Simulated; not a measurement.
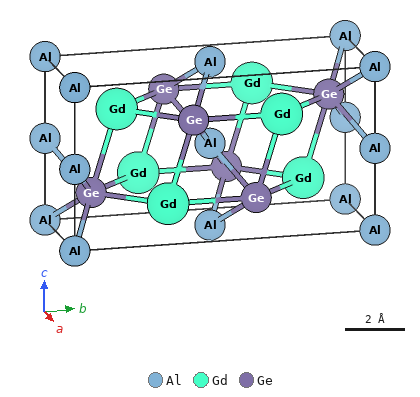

Fig. 1: The input geometry (ball-and-stick view of the cell 2 times as large as that of the calculation, set on its symmetry axes, seen slightly off an axis). An atom can appear more than once, as a periodic image.

**Run report: GdAlGe, single-point calculation**

GdAlGe (Cmcm, 6 atoms in the cell), computed with DFT PBE, scalar-relativistic, plane waves, PAW, spin-polarised.

The structure derives from a Materials Project entry. Figures and captions count atoms from 1; the log counts them from 0 in places.

The program's output
```
Gd: projections on atomic orbitals take those of the free atom [Kr 4d10] 4f7 5s2 5p6 5d1 6s2, of charge +0.00 (hamiltonian.pseudopotentials.projection_atoms); the dataset's partial waves leave at most 2.5e-4 of an orbital's norm unspanned inside its sphere
Engine: dft, x86_64-unknown-linux-gnu
Pseudopotentials: kind: paw
Pseudopotential: Al, paw, valence charge 3, recommended cutoff 420 eV (normal), Al.paw
Pseudopotential: Gd, paw, valence charge 18, recommended cutoff 420 eV (normal), Gd.paw
Pseudopotential: Ge, paw, valence charge 14, recommended cutoff 420 eV (normal), Ge.paw
Functional definition: PBE
  parameter kappa = 0.804
  parameter beta = 0.06672455060314922
  exchange = pbe_x(kappa = kappa, mu = beta*pi^2/3)
  correlation = pbe_c(beta = beta)
Crystal: 6 atoms, lattice volume = 125.192 Å³
Basis set: ecut = 420 eV, 2477 PW (Γ), exchange–correlation on 80×80×80 points (8 copies of the dense FFT grid, shifted against one another)
Bands: 51, of which v1, the nominal top of the filled ones, is band 35 counted from 1 (34 counted from 0)
Symmetry: 8 space group operations
Space group: Cmcm (ITA 63), of the structure as read, at distance tolerance 5.0e-5 Å
Magnetic group: BNS 63.457 (UNI 555), of the structure as read, at distance tolerance 5.0e-5 Å
k-points: 39 of 144
Non-local potential: Al, projectors of the file, l = 0: 2, l = 1: 2, l = 2: 1
Non-local potential: Gd, projectors of the file, l = 0: 3, l = 1: 2, l = 2: 2, l = 3: 3
Non-local potential: Ge, projectors of the file, l = 0: 2, l = 1: 2, l = 2: 3, l = 3: 1
PAW form: soft (Blöchl's): semilocal exchange-correlation on the pseudo side does not see the compensation charge
PAW one-centre angular grid: Al, 110 points (default); XC on 64 Gauss nodes
PAW one-centre angular grid: Gd, 590 points (default); XC on 64 Gauss nodes
PAW one-centre angular grid: Ge, 590 points (default); XC on 64 Gauss nodes
Initial density: superposition of atomic densities (chi_scale 0.1, normalization cell, long waves kept (reshape's long-wave potential 0.00 eV rms))
Starting moments: Σ|m| = 14 μB on 2 of 6 sites
Initial wavefunctions: pseudopotential atomic-orbital guess
Functional: x = pbe(κ = 0.804, μ = 0.2195149727645171), c = pbe(β = 0.06672455060314922)
SCF iter   1: F=—  HF=-28329.643502 eV  |F-HF|=—  |Δ(HF+E_count)|=         —  Δρ=1.79e-1 (↑1.79e-1 ↓9.92e-2)  dr2=2.61e1  dr2_m=2.03e1  M=12.803 μB ∫|m|=12.882 μB  β_m=0.18  ethr=3.10e-3  ⟨swp⟩=6.6  Hψ=15183  notcnv=0
Mixer restart at iter 1: flushing history
preconditioner: auto → Kerker (q_TF=auto, 2.476 Å⁻¹)  [metal: Δε(μ)=0.008 eV  Ē_g=13.505 eV  σ=0.100 eV  W_gap=0.04  n_scr=32 (ndim 8)  ℏωp=27.0 eV  f_vac=0.000  D(μ)=27.77/eV (n_scr^D=516)]
spin=Collinear: Kerker preconditioning applied to the charge; magnetization (m = ρ↑ − ρ↓) channel mixes plain (no charge-response kernel on spin).
SCF iter   2: F=—  HF=-28330.577119 eV  |F-HF|=—  |Δ(HF+E_count)|=   9.34e-1  Δρ=1.93e-1 (↑1.36e-1 ↓1.93e-1)  dr2=4.20e0  dr2_m=3.07e1  M=14.501 μB ∫|m|=14.929 μB  β_m=0.39  ethr=3.10e-3  ⟨swp⟩=3.7  Hψ=8529  notcnv=0  defer=298
Mixer restart at iter 2: flushing history
SCF iter   3: F=—  HF=-28329.167739 eV  |F-HF|=—  |Δ(HF+E_count)|=    1.41e0  Δρ=1.23e-1 (↑8.64e-2 ↓1.23e-1)  dr2=2.50e0  dr2_m=1.23e1  M=14.225 μB ∫|m|=14.669 μB  β_m=0.84  ethr=3.10e-3  ⟨swp⟩=2.5  Hψ=8344  notcnv=0  defer=322
Mixer restart at iter 3: flushing history
SCF iter   4: F=—  HF=-28326.959274 eV  |F-HF|=—  |Δ(HF+E_count)|=    2.21e0  Δρ=2.34e-2 (↑1.80e-2 ↓2.34e-2)  dr2=1.53e0  dr2_m=3.26e-1  M=13.802 μB ∫|m|=14.159 μB  β_m=0.30  ethr=3.10e-3  ⟨swp⟩=2.5  Hψ=7579  notcnv=0  defer=326
SCF iter   5: F=—  HF=-28330.264186 eV  |F-HF|=—  |Δ(HF+E_count)|=    3.30e0  Δρ=2.86e-2 (↑1.22e-2 ↓2.86e-2)  dr2=7.93e-1  dr2_m=3.77e-1  M=13.993 μB ∫|m|=14.394 μB  β_m=1.00  ethr=2.19e-3  ⟨swp⟩=2.1  Hψ=6099  notcnv=0  defer=312
SCF iter   6: F=—  HF=-28331.208011 eV  |F-HF|=—  |Δ(HF+E_count)|=   9.44e-1  Δρ=7.35e-3 (↑2.75e-3 ↓7.35e-3)  dr2=1.29e-1  dr2_m=1.04e-2  M=13.989 μB ∫|m|=14.335 μB  β_m=1.00  ethr=1.13e-3  ⟨swp⟩=3.1  Hψ=6970  notcnv=0  defer=339
SCF iter   7: F=—  HF=-28332.216625 eV  |F-HF|=—  |Δ(HF+E_count)|=    1.01e0  Δρ=3.82e-3 (↑2.71e-3 ↓3.82e-3)  dr2=9.10e-2  dr2_m=4.93e-4  M=14.011 μB ∫|m|=14.334 μB  β_m=0.30  ethr=1.84e-4  ⟨swp⟩=2.0  Hψ=6502  notcnv=0  defer=356
Mixer restart at iter 7: flushing history
spin-set hold released at iteration 7 (site moments contracting): the magnetisation degrees of freedom join the quasi-Newton model from the next iteration; the mixer history was flushed
SCF iter   8: F=—  HF=-28332.785551 eV  |F-HF|=—  |Δ(HF+E_count)|=   5.69e-1  Δρ=1.55e-3 (↑1.55e-3 ↓1.54e-3)  dr2=2.53e-2  dr2_m=1.00e-4  M=13.989 μB ∫|m|=14.305 μB  β_m=0.65  ethr=1.30e-4  ⟨swp⟩=2.0  Hψ=4943  notcnv=0  defer=356
SCF iter   9: F=—  HF=-28333.406515 eV  |F-HF|=—  |Δ(HF+E_count)|=   6.21e-1  Δρ=6.07e-3 (↑4.17e-3 ↓6.07e-3)  dr2=1.29e-1  dr2_m=1.89e-3  M=14.067 μB ∫|m|=14.372 μB  β_m=0.49  ethr=3.62e-5  ⟨swp⟩=2.7  Hψ=8334  notcnv=0  defer=360
SCF iter  10: F=—  HF=-28333.352988 eV  |F-HF|=—  |Δ(HF+E_count)|=   5.35e-2  Δρ=9.48e-4 (↑6.05e-4 ↓9.48e-4)  dr2=3.60e-3  dr2_m=1.40e-4  M=14.017 μB ∫|m|=14.323 μB  β_m=0.74  ethr=3.62e-5  ⟨swp⟩=2.6  Hψ=7783  notcnv=0  defer=370
SCF iter  11: F=—  HF=-28333.352239 eV  |F-HF|=—  |Δ(HF+E_count)|=   7.49e-4  Δρ=3.18e-4 (↑2.12e-4 ↓3.18e-4)  dr2=1.86e-4  dr2_m=4.72e-5  M=14.008 μB ∫|m|=14.314 μB  β_m=0.84  ethr=5.14e-6  ⟨swp⟩=1.9  Hψ=5603  notcnv=0  defer=370
SCF iter  12: F=—  HF=-28333.352314 eV  |F-HF|=—  |Δ(HF+E_count)|=   7.56e-5  Δρ=2.04e-4 (↑6.62e-5 ↓2.04e-4)  dr2=6.17e-5  dr2_m=1.08e-5  M=14.005 μB ∫|m|=14.312 μB  β_m=0.92  ethr=2.66e-7  ⟨swp⟩=2.1  Hψ=6286  notcnv=0  defer=370
SCF iter  13: F=—  HF=-28333.352336 eV  |F-HF|=—  |Δ(HF+E_count)|=   2.12e-5  Δρ=2.47e-5 (↑2.33e-5 ↓2.47e-5)  dr2=3.85e-6  dr2_m=5.32e-9  M=14.005 μB ∫|m|=14.311 μB  β_m=0.96  ethr=8.82e-8  ⟨swp⟩=2.0  Hψ=6293  notcnv=0  defer=370
SCF iter  14: F=—  HF=-28333.352335 eV  |F-HF|=—  |Δ(HF+E_count)|=   4.22e-7  Δρ=2.76e-5 (↑7.42e-6 ↓2.76e-5)  dr2=1.18e-6  dr2_m=1.73e-7  M=14.005 μB ∫|m|=14.312 μB  β_m=0.98  ethr=5.50e-9  ⟨swp⟩=2.0  Hψ=6338  notcnv=0  defer=370
SCF iter  15: F=—  HF=-28333.352335 eV  |F-HF|=—  |Δ(HF+E_count)|=   2.08e-7  Δρ=9.84e-6 (↑4.37e-6 ↓9.84e-6)  dr2=2.35e-7  dr2_m=1.52e-8  M=14.005 μB ∫|m|=14.312 μB  β_m=0.86  ethr=1.69e-9  ⟨swp⟩=2.5  Hψ=6704  notcnv=0  defer=370
SCF iter  16: F=-28333.352335 eV  HF=-28333.352335 eV  |F-HF|=1.80e-8  |Δ(HF+E_count)|=   1.36e-7  Δρ=4.81e-6 (↑9.67e-7 ↓4.81e-6)  dr2=3.47e-8  dr2_m=5.94e-9  M=14.005 μB ∫|m|=14.311 μB  ethr=1.43e-10  ⟨swp⟩=12.3  Hψ=18270  notcnv=0
SCF 1 converged in 16 iterations: F = -28333.352335 eV  dr2 = 3.47e-8
  greatest PAW one-centre occupation: 0.999 electrons in one spin orbital (limit 2), on the Gd atom at site 3 (counted from 0), in its partial waves of l = 0
```

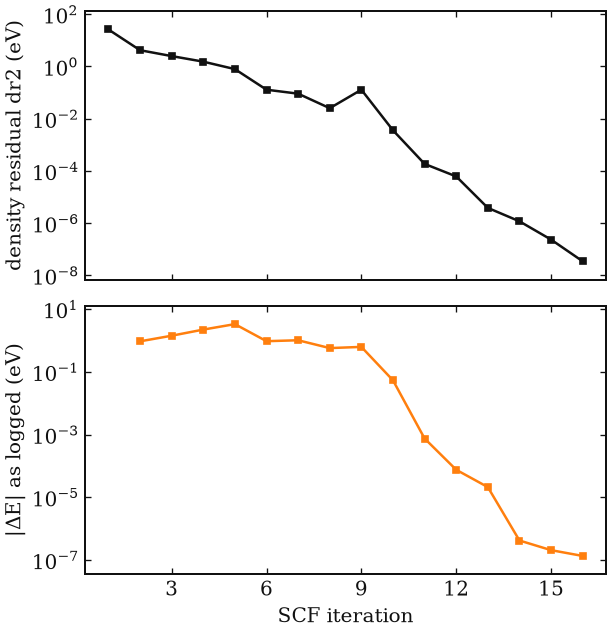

Fig. 2: Convergence of the self-consistent field: density residual dr2 and size of the energy change against the SCF iteration. The residual comes down, with one marked jump up, by a factor of about 5, at step 9.

```
SCF converged after 16 iterations
Magnetization: 14.0053 μB (42.0027 up, 27.9973 down)
Absolute magnetization: 14.3099 μB (∫|ρ↑−ρ↓|, with the PAW one-centre terms)
Spin contamination: 0.0816 ħ² per cell (⟨S²⟩ above its minimum at these occupations)
Per-site moments (μB) at R_I (Å): [(-0.02744264879480306, 1.1268755740156238), (-0.027442648794802564, 1.1268755740156238), (6.954828336972413, 1.2316894178671776), (6.954828336972411, 1.2316894178671776), (-0.027379047796621193, 1.1268755740156238), (-0.02737904779662134, 1.1268755740156238)]
Free energy (F): -28333.352335 eV
Harris-Foulkes:  -28333.352335 eV  (|F-HF|=1.80e-8)
Internal energy: -28333.339019 eV  (E = F + TS)
E sigma→0 (E₀):  -28333.345677 eV
Entropy (-TS):   -0.013316 eV (-2.219 meV/atom)
Fermi energy:    11.852393 eV
--- Per-component energies (eV) ---
  E_band       = -217.838483
  E_kinetic    = 1077.995581
  E_local      = -9160.358792  (includes V_loc(G=0)·N_el)
  E_nonlocal   = 1434.206798
  E_hartree    = 3983.407903
  E_xc         = -700.162117
  E_vxc        = -697.175125  (∫ρ·V_xc dr)
  E_paw        = -17872.289134  (= ΣΔE_a)
  E_vpaw       = -839.312124  (= ΣTr[D̂ρ^β])
  E_aug_tail   = 0.000601  (compensation charges beyond the density's cutoff)
  E_ewald      = -7096.139860
  E_smearing   = -0.013316  (= −TS)
  E_closure    = -0.000000  (closes the sum)
  Σ components = -28333.352335   (vs F -28333.352335, Δ=0.00e0)
--- Forces (eV/Å), atoms counted from 1 ---
  atom   1  Al     0.00000000     0.00000000     0.00000000
  atom   2  Al     0.00000000     0.00000000     0.00000000
  atom   3  Gd     0.00000000     0.01479023    -0.00000000
  atom   4  Gd     0.00000000    -0.01479023     0.00000000
  atom   5  Ge     0.00000000     0.03303712     0.00000000
  atom   6  Ge     0.00000000    -0.03303712    -0.00000000
  max |Σ_I F_I| component: 0.00e0 eV/Å
--- Stress (GPa, compression-positive) ---
        0.979349       0.000000       0.000000
        0.000000      -0.361035      -0.000000
        0.000000      -0.000000       0.367594
  P = ⅓ Tr σ = 0.3286 GPa (3.286 kbar)
--- Band table (eV; the first three rows and the last of 78) ---
  k-point 0 ↑: bands = ["-33.0002", "-32.9760", "-12.2090", "-12.1977", "-12.1924", "-12.1908", "-12.1906", "-12.1877", "-12.1603", "-12.1568", "-12.1500", "-12.1444", "-10.6032", "-10.4995", "-10.4896", "-10.3878", "-10.3187", "-10.2818", "1.1324", "3.2047", "6.9304", "7.3814", "7.4511", "7.4679", "7.4701", "7.4776", "7.4846", "7.4895", "7.4979", "7.4983", "7.5024", "7.5123", "7.5213", "7.5341", "7.6031", "8.4388", "9.3155", "9.6020", "10.0482", "10.1823", "10.1888", "11.2224", "12.5927", "12.8871", "14.1347", "14.2667", "14.5861", "14.8673", "15.5540", "15.7961", "16.0702"]
  k-point 1 ↑: bands = ["-32.9966", "-32.9795", "-12.2097", "-12.2016", "-12.1942", "-12.1926", "-12.1884", "-12.1868", "-12.1589", "-12.1546", "-12.1529", "-12.1440", "-10.5894", "-10.5199", "-10.4642", "-10.3720", "-10.3404", "-10.2970", "1.3982", "2.8540", "6.9932", "7.3517", "7.4569", "7.4585", "7.4720", "7.4785", "7.4814", "7.4919", "7.5057", "7.5068", "7.5110", "7.5152", "7.5207", "7.5411", "7.7143", "8.7197", "9.0553", "9.4299", "9.7718", "10.3679", "10.6401", "11.1014", "12.5194", "13.2562", "13.3058", "13.9786", "14.2926", "15.0691", "15.5221", "15.7279", "16.3683"]
  k-point 2 ↑: bands = ["-32.9881", "-32.9881", "-12.2080", "-12.2080", "-12.1945", "-12.1945", "-12.1867", "-12.1867", "-12.1564", "-12.1564", "-12.1483", "-12.1483", "-10.5584", "-10.5584", "-10.3998", "-10.3998", "-10.3343", "-10.3343", "2.0834", "2.0834", "7.2398", "7.2398", "7.4521", "7.4521", "7.4688", "7.4688", "7.5028", "7.5028", "7.5092", "7.5092", "7.5116", "7.5116", "7.5353", "7.5353", "8.1259", "8.1259", "9.4296", "9.4296", "9.8628", "9.8628", "10.9432", "10.9432", "13.0172", "13.0172", "13.3508", "13.3508", "14.3883", "14.3883", "15.9712", "15.9712", "16.4370"]
  k-point 38 ↓: bands = ["-29.9230", "-29.9230", "-12.2072", "-12.2072", "-12.1952", "-12.1952", "-12.1913", "-12.1913", "-12.1637", "-12.1637", "-12.1556", "-12.1556", "-8.4240", "-8.4240", "-8.1530", "-8.1530", "-8.1002", "-8.1002", "2.6275", "2.6275", "6.5234", "6.5234", "10.1710", "10.1710", "10.4764", "10.4764", "11.5572", "11.5572", "12.2149", "12.2149", "12.6185", "12.6185", "12.6288", "12.6288", "12.6963", "12.6963", "12.7273", "12.7273", "12.8193", "12.8193", "12.8967", "12.8967", "13.5565", "13.5565", "13.7789", "13.7789", "14.1992", "14.1992", "15.3936", "15.3936", "16.0080"]
--- Löwdin populations: 6 sites ---
  site symbol       q [e]    m [muB]
     0     Al      2.9415    -0.0515
     1     Al      2.9415    -0.0515
     2     Gd     17.7182     7.1029
     3     Gd     17.7182     7.1029
     4     Ge     14.2676    -0.0461
     5     Ge     14.2676    -0.0461
  spilling = 0.002075 (of n_electrons = 70.000000)
--- Occupation matrices: 2 shells (Löwdin-built; ε = 2.00e-2, provisional) ---
  Gd2 f_4F: site group C2v (mm2)
  Gd2 f_4F up     Tr n = 6.9916  λ = 0.999 0.999 0.999 0.999 0.999 0.999 0.999  [7× z3 0.14 A1(0.29)]
  Gd2 f_4F dn     Tr n = 0.1311  λ = 0.009 0.013 0.015 0.019 0.019 0.025 0.031  [7× z3 0.14 A1(0.29)]
  Gd3 f_4F: site group C2v (mm2)
  Gd3 f_4F up     Tr n = 6.9916  λ = 0.999 0.999 0.999 0.999 0.999 0.999 0.999  [7× z3 0.14 A1(0.29)]
  Gd3 f_4F dn     Tr n = 0.1311  λ = 0.009 0.013 0.015 0.019 0.019 0.025 0.031  [7× z3 0.14 A1(0.29)]
  Tr n, λ and their labels are of the run-group-symmetrised matrices; stabiliser: 8 of 16 elements of G0×{1,Θ} (closed), max defect 3.7e-15 at τ = 4.2e-3
```

File populations.tsv
```
# site	symbol	l	j	q_up	q_dn
# orbitals = lowdin
# n_electrons = 70.000000
# spilling = 0.002075
# projection_atom_Gd: [Kr 4d10] 4f7 5s2 5p6 5d1 6s2
0	Al	0_3S	-	0.430903	0.453013
0	Al	1_3P	-	1.014107	1.043501
1	Al	0_3S	-	0.430903	0.453013
1	Al	1_3P	-	1.014107	1.043501
2	Gd	0_5S	-	0.975976	0.979134
2	Gd	0_6S	-	0.198910	0.183080
2	Gd	1_5P	-	2.987073	2.979335
2	Gd	2_5D	-	1.257005	1.035035
2	Gd	3_4F	-	6.991598	0.131055
3	Gd	0_5S	-	0.975976	0.979134
3	Gd	0_6S	-	0.198910	0.183080
3	Gd	1_5P	-	2.987073	2.979335
3	Gd	2_5D	-	1.257005	1.035035
3	Gd	3_4F	-	6.991598	0.131055
4	Ge	0_4S	-	0.651438	0.663475
4	Ge	1_4P	-	1.461640	1.495852
4	Ge	2_3D	-	4.997674	4.997554
5	Ge	0_4S	-	0.651438	0.663475
5	Ge	1_4P	-	1.461640	1.495852
5	Ge	2_3D	-	4.997674	4.997554
```

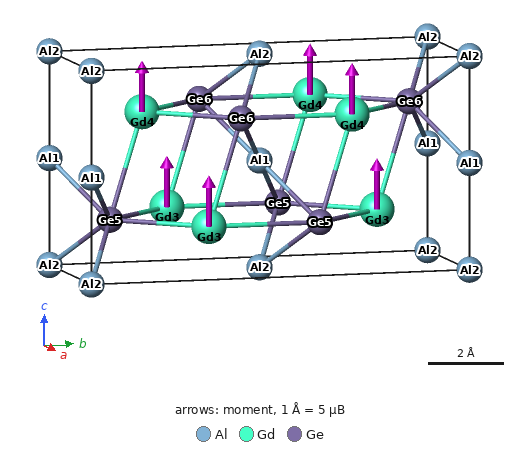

Fig. 3: Magnetic moments of the sites as pink arrows (ball-and-stick view of the cell 2 times as large as that of the calculation, set on its symmetry axes, seen slightly off an axis; atoms are numbered from 1 in the order of the input); small moments hardly show. The run is collinear, so the axis drawn is arbitrary. Site moments: Gd3, Gd4 (6.95 μB). They are counted near the atoms and needn't add up to the moment of the cell.

The run was set up as follows.

The input
```yaml
crystal:
  lattice:
    - [2.03144212, -5.30454425, 0.0]
    - [2.03144212, 5.30454425, 0.0]
    - [0.0, 0.0, 5.80891258]
  atoms:
    - { symbol: Al, position: [0.0, 0.0, 0.5] }
    - { symbol: Al, position: [0.0, 0.0, 0.0] }
    - { symbol: Gd, position: [0.68931233, 0.31068767, 0.25], spin: 7.0 }
    - { symbol: Gd, position: [0.31068767, 0.68931233, 0.75], spin: 7.0 }
    - { symbol: Ge, position: [0.39558462, 0.60441538, 0.25] }
    - { symbol: Ge, position: [0.60441538, 0.39558462, 0.75] }
basis:
  ecutwfc: 420
kpoints:
  mp_grid: { grid: [6, 6, 4] }
hamiltonian:
  xc: pbe
scf:
  occupations: { method: gaussian, width: 0.1 }
  lower_state_search: "off"
output:
  forces: true
  stress: true
  eigenvalues: true
  populations: true
  hubbard: { sites: [{ species: Gd, l: f }] }
magnetization:
  spin_polarized: true
```

Command:
```bash
dft run input.yaml --threads 8 --pin off --max-ram 14336MiB --backend cpu --events-out ev --progress --plain --runs-dir out
```

Key numbers

| quantity | value |
| --- | --- |
| outcome | converged |
| space group (tolerance 0.01 Å) | Cmcm (63) |
| electrons treated | 70 |
| free energy | −28333.3523 eV |
| Fermi energy | 11.852 eV |
| gap on the k-point mesh | none (metallic) |
| net moment of the cell | 14.01 μB |
| integrated absolute moment | 14.31 μB |
| pressure | 0.33 GPa |
| largest force (length of the vector) | 0.033 eV/Å |
| hardware | 8 threads of Intel Xeon (Granite Rapids), 32 GiB of memory available, shared host |
| wall time | 4.4 s (CPU time 30 s) |
| peak memory | 0.89 GiB |

Notes

The electronic state found may not be the lowest one.
